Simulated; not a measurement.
## Geometry relaxation of C₂₀H (part 1 of 2)

System: C₂₀H (slab, 21 atoms in the cell).
Method: DFT PBE, scalar-relativistic, plane waves, PAW, PAW set soft_1, no spin polarisation.

The structure derives from a Materials Project entry. The input holds or restrains some coordinates. Figures and captions count atoms from 1; the log counts them from 0 in places.

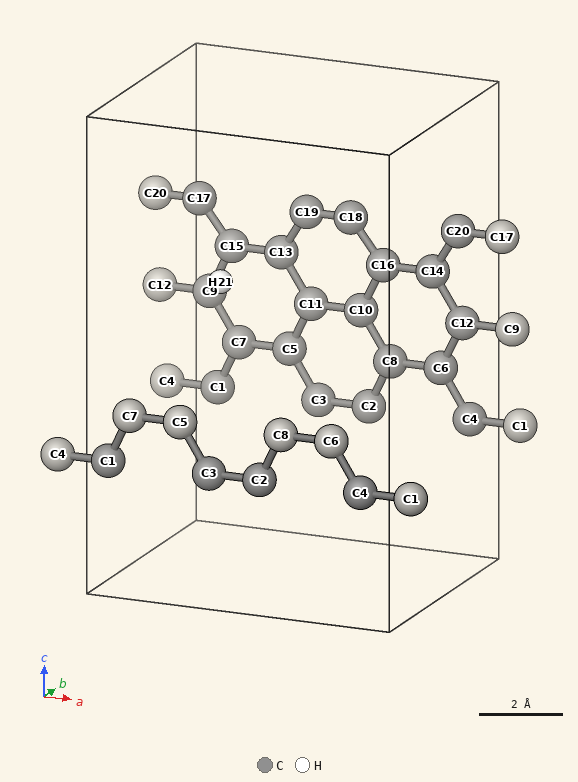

The structure as given in the input (ball-and-stick view of the cell of the calculation, with the vacuum cut short, seen slightly off an axis; neighbours outside the cell are drawn fainter; atoms are numbered from 1 in the order of the input).

## Input file
```yaml
crystal:
  lattice:
    - [8.5436715405, 0.0, 0.0]
    - [-2.1359178851, 8.6110540208, 0.0]
    - [0.0, 0.0, 20.2788032239]
  atoms:
    - { symbol: C, position: [0.0782061927, 0.9794914374, 0.197250299] }
    - { symbol: C, position: [0.5782061927, 0.9794914374, 0.197250299] }
    - { symbol: C, position: [0.411539526, 0.9794914374, 0.197250299] }
    - { symbol: C, position: [0.911539526, 0.9794914374, 0.197250299] }
    - { symbol: C, position: [0.3230790521, 0.9589828748, 0.2574344206] }
    - { symbol: C, position: [0.823079052, 0.9589828748, 0.2574344206] }
    - { symbol: C, position: [0.1564123854, 0.9589828748, 0.2574344206] }
    - { symbol: C, position: [0.6564123854, 0.9589828748, 0.2574344206] }
    - { symbol: C, position: [0.0669022322, 0.9383832545, 0.3175270258] }
    - { symbol: C, position: [0.5669022322, 0.9383832545, 0.3175270258] }
    - { symbol: C, position: [0.4022890672, 0.9383830569, 0.3175270292] }
    - { symbol: C, position: [0.9022890672, 0.9383830569, 0.3175270292] }
    - { symbol: C, position: [0.3111132839, 0.9176696404, 0.3778998177] }
    - { symbol: C, position: [0.8111132839, 0.9176696404, 0.3778998177] }
    - { symbol: C, position: [0.1477212297, 0.9176696493, 0.3778997293] }
    - { symbol: C, position: [0.6477212297, 0.9176696493, 0.3778997293] }
    - { symbol: C, position: [0.0473700365, 0.898797004, 0.4329048735] }
    - { symbol: C, position: [0.5473700365, 0.898797004, 0.4329048735] }
    - { symbol: C, position: [0.4020265048, 0.8987962851, 0.4329053903] }
    - { symbol: C, position: [0.9020265048, 0.8987962851, 0.4329053903] }
    - { symbol: H, position: [0.2973700365, 1.398797004, 0.3878267316] }
basis:
  ecutwfc: 420
kpoints:
  mp_grid: { grid: [4, 3, 1] }
hamiltonian:
  xc: pbe
  pseudopotentials: { kind: paw, paw: { folder: soft_1 } }
scf:
  occupations: { method: gaussian, width: 0.1 }
output:
  forces: true
  eigenvalues: true
relax:
  adjacent_minimum: "off"
  f_tol: 0.025
  max_steps: 16
  constraints:
    - { sites: [0, 1, 2, 3, 4, 5, 6, 7, 8, 9, 10, 11, 12, 13, 14, 15, 16, 17, 18, 19] }
    - { sites: [20], fix: xy }
efield:
  axis: 3
  dipole_correction: true
  ramp_width: 0.04
```

Hardware: 4 threads of Arm Neoverse N1, 98 GiB of memory available, shared host.

Run as:
```bash
dft run input.yaml --threads 4 --pin off --max-ram 12288MiB --backend cpu --events-out ev --progress --plain --runs-dir out
```

## What the program printed
```
Engine: dft, aarch64-unknown-linux-gnu
Pseudopotentials: kind: paw
Pseudopotential: C, paw, valence charge 4, recommended cutoff 420 eV (normal), [file]
Pseudopotential: H, paw, valence charge 1, recommended cutoff 420 eV (normal), [file]
Functional definition: PBE
  parameter kappa = 0.804
  parameter beta = 0.06672455060314922
  exchange = pbe_x(kappa = kappa, mu = beta*pi^2/3)
  correlation = pbe_c(beta = beta)
Crystal: 21 atoms, lattice volume = 1491.912 Å³
Basis set: ecut = 420 eV, 29123 PW (Γ), exchange–correlation on 120×120×288 points (8 copies of the dense FFT grid, shifted against one another)
Bands: 62, of which v1, the nominal top of the filled ones, is band 41 counted from 1 (40 counted from 0)
Symmetry: 1 space group operations
Space group: P1 (ITA 1), of the structure as read, at distance tolerance 1.1e-4 Å
k-points: 7 of 12 (time reversal used)
Non-local potential: C, projectors of the file, l = 0: 2, l = 1: 2, l = 2: 1
Non-local potential: H, projectors of the file, l = 0: 2, l = 1: 1
PAW form: soft (Blöchl's): semilocal exchange-correlation on the pseudo side does not see the compensation charge
PAW one-centre angular grid: C, 110 points (default); XC on 64 Gauss nodes
PAW one-centre angular grid: H, 110 points (default); XC on 64 Gauss nodes
Initial wavefunctions: pseudopotential atomic-orbital guess
Functional: x = pbe(κ = 0.804, μ = 0.2195149727645171), c = pbe(β = 0.06672455060314922)
SCF iter   1: F=—  HF=-5026.308430 eV  |F-HF|=—  |Δ(HF+E_count)|=         —  Δρ=4.74e-2  dr2=4.20e1  ethr=3.10e-3  p=0.000 e·Å  D=1.83e-7 V/Å  ΔV_dip=-0.00 eV  dr2_dipole=3.73e-1  V_vac-E_F(+/−)=8.10/8.10 eV  ⟨swp⟩=12.7  Hψ=2897  notcnv=0  defer=33
efield: sawtooth ramp at fractional position 0.7951 (placed from the atoms, in the widest stretch of the axis that holds none; the zero of the levels goes with the place), width 0.0400; the density the first Hamiltonian is built on has a dipole p = 0.000 e·Å; the dipole correction subtracts the counter field D = 1.83e-7 V/Å, which shifts the + side's vacuum level by -0.00 eV against the − side's; the planar-averaged density in the ramp window peaks in size at 2.8e-7 e/Å³
preconditioner: auto → LDOS  [insulator: Δε(μ)=0.397 eV  Ē_g=12.539 eV  σ=0.100 eV  W_gap=0.51  n_scr=118 (ndim 8)  ℏωp=8.0 eV  f_vac=0.755  D(μ)=5.90/eV (n_scr^D=16)  ε∞_Penn≈1.4  β→1.0]
SCF iter   2: F=—  HF=-5026.651211 eV  |F-HF|=—  |Δ(HF+E_count)|=   3.43e-1  Δρ=3.74e-2  dr2=4.95e1  ethr=3.10e-3  p=1.578 e·Å  D=1.91e-1 V/Å  ΔV_dip=-3.88 eV  dr2_dipole=2.03e0  V_vac-E_F(+/−)=2.47/6.35 eV  ⟨swp⟩=11.6  Hψ=1544  notcnv=0  defer=91
SCF iter   3: F=—  HF=-5013.687735 eV  |F-HF|=—  |Δ(HF+E_count)|=    1.30e1  Δρ=1.45e-2  dr2=9.17e0  ethr=3.10e-3  p=0.430 e·Å  D=5.22e-2 V/Å  ΔV_dip=-1.06 eV  dr2_dipole=5.82e-1  V_vac-E_F(+/−)=5.93/6.99 eV  ⟨swp⟩=3.9  Hψ=968  notcnv=0  defer=107
SCF iter   4: F=—  HF=-5030.719176 eV  |F-HF|=—  |Δ(HF+E_count)|=    1.70e1  Δρ=2.83e-2  dr2=3.50e1  ethr=3.10e-3  p=-0.306 e·Å  D=-3.71e-2 V/Å  ΔV_dip=0.75 eV  dr2_dipole=1.59e0  V_vac-E_F(+/−)=6.96/6.21 eV  ⟨swp⟩=4.3  Hψ=959  notcnv=0  defer=98  recentre
SCF iter   5: F=—  HF=-5014.510036 eV  |F-HF|=—  |Δ(HF+E_count)|=    1.62e1  Δρ=1.73e-2  dr2=1.35e1  ethr=3.10e-3  p=0.127 e·Å  D=1.54e-2 V/Å  ΔV_dip=-0.31 eV  dr2_dipole=8.42e-1  V_vac-E_F(+/−)=5.74/6.05 eV  ⟨swp⟩=2.4  Hψ=627  notcnv=0  defer=96
SCF iter   6: F=—  HF=-5013.547757 eV  |F-HF|=—  |Δ(HF+E_count)|=   9.62e-1  Δρ=1.63e-2  dr2=1.20e1  ethr=3.10e-3  p=0.177 e·Å  D=2.14e-2 V/Å  ΔV_dip=-0.43 eV  dr2_dipole=7.11e-1  V_vac-E_F(+/−)=5.52/5.95 eV  ⟨swp⟩=2.4  Hψ=548  notcnv=0  defer=92
SCF iter   7: F=—  HF=-5012.939644 eV  |F-HF|=—  |Δ(HF+E_count)|=   6.08e-1  Δρ=8.95e-3  dr2=3.85e0  ethr=3.10e-3  p=0.345 e·Å  D=4.18e-2 V/Å  ΔV_dip=-0.85 eV  dr2_dipole=3.03e-1  V_vac-E_F(+/−)=5.61/6.45 eV  ⟨swp⟩=1.9  Hψ=354  notcnv=0  defer=92
SCF iter   8: F=—  HF=-5013.374362 eV  |F-HF|=—  |Δ(HF+E_count)|=   4.35e-1  Δρ=1.31e-2  dr2=8.03e0  ethr=3.10e-3  p=0.323 e·Å  D=3.92e-2 V/Å  ΔV_dip=-0.79 eV  dr2_dipole=4.86e-1  V_vac-E_F(+/−)=5.67/6.46 eV  ⟨swp⟩=1.4  Hψ=559  notcnv=0  defer=91
SCF iter   9: F=—  HF=-5012.335867 eV  |F-HF|=—  |Δ(HF+E_count)|=    1.04e0  Δρ=4.90e-3  dr2=1.34e0  ethr=3.10e-3  p=0.252 e·Å  D=3.05e-2 V/Å  ΔV_dip=-0.62 eV  dr2_dipole=1.45e-1  V_vac-E_F(+/−)=5.77/6.39 eV  ⟨swp⟩=2.0  Hψ=338  notcnv=0  defer=91
SCF iter  10: F=—  HF=-5012.309679 eV  |F-HF|=—  |Δ(HF+E_count)|=   2.62e-2  Δρ=2.06e-3  dr2=9.77e-2  ethr=1.66e-3  p=0.231 e·Å  D=2.80e-2 V/Å  ΔV_dip=-0.57 eV  dr2_dipole=7.14e-4  V_vac-E_F(+/−)=5.67/6.24 eV  ⟨swp⟩=1.4  Hψ=516  notcnv=0  defer=87
SCF iter  11: F=—  HF=-5012.609025 eV  |F-HF|=—  |Δ(HF+E_count)|=   2.99e-1  Δρ=1.14e-2  dr2=6.51e0  ethr=1.21e-4  p=0.259 e·Å  D=3.14e-2 V/Å  ΔV_dip=-0.64 eV  dr2_dipole=4.12e-1  V_vac-E_F(+/−)=5.83/6.47 eV  ⟨swp⟩=2.6  Hψ=346  notcnv=0  defer=87
SCF iter  12: F=—  HF=-5012.306079 eV  |F-HF|=—  |Δ(HF+E_count)|=   3.03e-1  Δρ=1.50e-3  dr2=6.64e-2  ethr=1.21e-4  p=0.222 e·Å  D=2.69e-2 V/Å  ΔV_dip=-0.54 eV  dr2_dipole=9.49e-3  V_vac-E_F(+/−)=5.74/6.28 eV  ⟨swp⟩=1.9  Hψ=510  notcnv=0  defer=87
SCF iter  13: F=—  HF=-5012.318611 eV  |F-HF|=—  |Δ(HF+E_count)|=   1.25e-2  Δρ=4.08e-3  dr2=8.70e-1  ethr=8.20e-5  p=0.219 e·Å  D=2.66e-2 V/Å  ΔV_dip=-0.54 eV  dr2_dipole=8.79e-2  V_vac-E_F(+/−)=5.82/6.35 eV  ⟨swp⟩=2.0  Hψ=342  notcnv=0  defer=87  recentre
SCF iter  14: F=—  HF=-5012.328896 eV  |F-HF|=—  |Δ(HF+E_count)|=   1.03e-2  Δρ=5.41e-3  dr2=1.51e0  ethr=8.20e-5  p=0.216 e·Å  D=2.62e-2 V/Å  ΔV_dip=-0.53 eV  dr2_dipole=1.29e-1  V_vac-E_F(+/−)=5.84/6.37 eV  ⟨swp⟩=1.0  Hψ=389  notcnv=0  defer=87
SCF iter  15: F=—  HF=-5012.329162 eV  |F-HF|=—  |Δ(HF+E_count)|=   2.66e-4  Δρ=5.86e-3  dr2=1.73e0  ethr=8.20e-5  p=0.205 e·Å  D=2.48e-2 V/Å  ΔV_dip=-0.50 eV  dr2_dipole=1.31e-1  V_vac-E_F(+/−)=5.86/6.37 eV  ⟨swp⟩=1.0  Hψ=401  notcnv=0  defer=87
SCF iter  16: F=—  HF=-5012.302167 eV  |F-HF|=—  |Δ(HF+E_count)|=   2.70e-2  Δρ=3.03e-3  dr2=4.63e-1  ethr=8.20e-5  p=0.183 e·Å  D=2.21e-2 V/Å  ΔV_dip=-0.45 eV  dr2_dipole=3.46e-2  V_vac-E_F(+/−)=5.87/6.31 eV  ⟨swp⟩=1.0  Hψ=335  notcnv=0  defer=87
SCF iter  17: F=—  HF=-5012.292791 eV  |F-HF|=—  |Δ(HF+E_count)|=   9.38e-3  Δρ=6.85e-4  dr2=2.34e-2  ethr=8.20e-5  p=0.165 e·Å  D=2.00e-2 V/Å  ΔV_dip=-0.41 eV  dr2_dipole=1.17e-3  V_vac-E_F(+/−)=5.86/6.26 eV  ⟨swp⟩=1.0  Hψ=384  notcnv=0  defer=87
SCF iter  18: F=—  HF=-5012.292694 eV  |F-HF|=—  |Δ(HF+E_count)|=   9.72e-5  Δρ=4.99e-4  dr2=1.27e-2  ethr=2.88e-5  p=0.159 e·Å  D=1.92e-2 V/Å  ΔV_dip=-0.39 eV  dr2_dipole=1.20e-3  V_vac-E_F(+/−)=5.84/6.23 eV  ⟨swp⟩=1.0  Hψ=335  notcnv=0  defer=87
SCF iter  19: F=—  HF=-5012.292321 eV  |F-HF|=—  |Δ(HF+E_count)|=   3.73e-4  Δρ=2.26e-4  dr2=2.58e-3  ethr=1.57e-5  p=0.163 e·Å  D=1.97e-2 V/Å  ΔV_dip=-0.40 eV  dr2_dipole=2.42e-4  V_vac-E_F(+/−)=5.84/6.24 eV  ⟨swp⟩=1.0  Hψ=335  notcnv=0  defer=87
SCF iter  20: F=—  HF=-5012.292246 eV  |F-HF|=—  |Δ(HF+E_count)|=   7.49e-5  Δρ=8.15e-5  dr2=3.19e-4  ethr=3.18e-6  p=0.165 e·Å  D=2.00e-2 V/Å  ΔV_dip=-0.40 eV  dr2_dipole=2.80e-5  V_vac-E_F(+/−)=5.84/6.24 eV  ⟨swp⟩=1.1  Hψ=336  notcnv=0  defer=87
SCF iter  21: F=-5012.292231 eV  HF=-5012.292237 eV  |F-HF|=5.13e-6  |Δ(HF+E_count)|=   9.85e-6  Δρ=1.30e-5  dr2=6.38e-6  ethr=1.93e-8  p=0.165 e·Å  D=2.01e-2 V/Å  ΔV_dip=-0.41 eV  dr2_dipole=2.51e-7  V_vac-E_F(+/−)=5.84/6.25 eV  ⟨swp⟩=29.9  Hψ=3716  notcnv=0
SCF 1 converged in 21 iterations: F = -5012.292231 eV  dr2 = 6.38e-6
  greatest PAW one-centre occupation: 0.685 electrons in one spin orbital (limit 2), on the C atom at site 16 (counted from 0), in its partial waves of l = 0
relax step   1: F+E_penalty+E_count = -5012.29223149 eV  Δ(F+E_penalty+E_count) = +0.000e0 eV  max|allowed force component| = 4.391e-3 eV/Å  Δτ_max = 0.0000 Å  (21 SCF iters, dr2 threshold 1.56e-5 eV, accepted)
Initial density: handed on by an earlier stage of this run
Initial wavefunctions: those handed on with the density
iter 1 solved again at ethr=7.78e-9 eV; its pass at ethr=3.10e-3 eV (dr2=6.30e-6 eV) is discarded
SCF iter   1: F=—  HF=-5012.292230 eV  |F-HF|=—  |Δ(HF+E_count)|=         —  Δρ=1.29e-5  dr2=6.27e-6  ethr=7.78e-9  p=0.165 e·Å  D=2.01e-2 V/Å  ΔV_dip=-0.41 eV  dr2_dipole=2.42e-7  V_vac-E_F(+/−)=5.84/6.25 eV  ⟨swp⟩=1.0  Hψ=1064  notcnv=0
efield: sawtooth ramp at fractional position 0.7951 (handed on by an earlier solve), width 0.0400; the density the first Hamiltonian is built on has a dipole p = 0.165 e·Å; the dipole correction subtracts the counter field D = 2.01e-2 V/Å, which shifts the + side's vacuum level by -0.41 eV against the − side's; the planar-averaged density in the ramp window peaks in size at 4.3e-7 e/Å³
preconditioner: auto → LDOS  [insulator: Δε(μ)=0.199 eV  Ē_g=12.000 eV  σ=0.100 eV  W_gap=0.54  n_scr=118 (ndim 8)  ℏωp=8.6 eV  f_vac=0.775  D(μ)=14.38/eV (n_scr^D=56)  ε∞_Penn≈1.5  β→1.0]
SCF iter   2: F=—  HF=-5012.292235 eV  |F-HF|=—  |Δ(HF+E_count)|=   4.95e-6  Δρ=5.89e-6  dr2=9.40e-7  ethr=7.75e-9  p=0.165 e·Å  D=2.01e-2 V/Å  ΔV_dip=-0.41 eV  dr2_dipole=4.63e-9  V_vac-E_F(+/−)=5.84/6.25 eV  ⟨swp⟩=2.7  Hψ=522  notcnv=0
SCF iter   3: F=—  HF=-5012.292236 eV  |F-HF|=—  |Δ(HF+E_count)|=   1.50e-6  Δρ=6.48e-6  dr2=1.14e-6  ethr=1.16e-9  p=0.165 e·Å  D=2.01e-2 V/Å  ΔV_dip=-0.41 eV  dr2_dipole=4.77e-9  V_vac-E_F(+/−)=5.84/6.25 eV  ⟨swp⟩=2.0  Hψ=612  notcnv=0
SCF iter   4: F=-5012.292237 eV  HF=-5012.292236 eV  |F-HF|=4.50e-7  |Δ(HF+E_count)|=   1.46e-7  Δρ=1.13e-6  dr2=3.26e-8  ethr=1.23e-10  p=0.165 e·Å  D=2.01e-2 V/Å  ΔV_dip=-0.41 eV  dr2_dipole=2.68e-10  V_vac-E_F(+/−)=5.84/6.25 eV  ⟨swp⟩=8.6  Hψ=2106  notcnv=0
SCF 2 converged in 4 iterations: F = -5012.292237 eV  dr2 = 3.26e-8
relax step   2: F+E_penalty+E_count = -5012.29223672 eV  Δ(F+E_penalty+E_count) = -5.236e-6 eV  max|allowed force component| = 4.399e-3 eV/Å  Δτ_max = 0.0000 Å  (4 SCF iters, accepted)
```

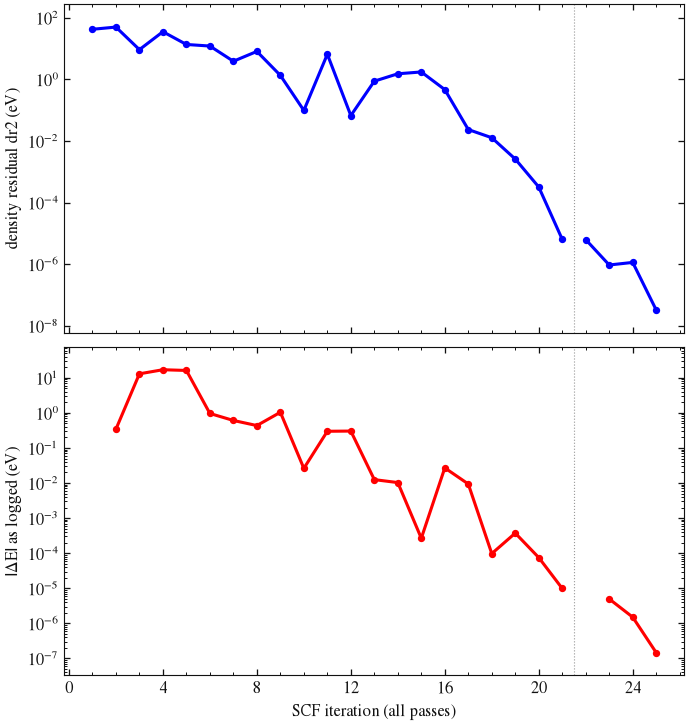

Convergence of the self-consistent field: density residual dr2 and size of the energy change against the SCF iteration. The dotted lines part the SCF passes of the relaxation: geometry steps, rejected trials and re-solves on a re-selected basis. The passes take 21 and 4 iterations.

```
SCF converged after 4 iterations
Free energy (F): -5012.292237 eV
Harris-Foulkes:  -5012.292236 eV  (|F-HF|=4.50e-7)
Internal energy: -5012.220279 eV  (E = F + TS)
E sigma→0 (E₀):  -5012.256258 eV
Entropy (-TS):   -0.071958 eV (-3.427 meV/atom)
Fermi energy:    -4.543794 eV
Dipole field:    D = 0.020072 V/Å  (p = 0.165493 e·Å, saw-weighted, corrected)
Work function:   Φ+ = 5.8390 eV   Φ− = 6.2460 eV
Levels:          The Fermi level and band energies are counted from a zero that moves with the ramp; work functions are not
```

Time and hardware: the PBE relaxation behind this (21 atoms in its input) took 87 s on 4 threads of Arm Neoverse N1. The machine was shared, and the program was a development build.
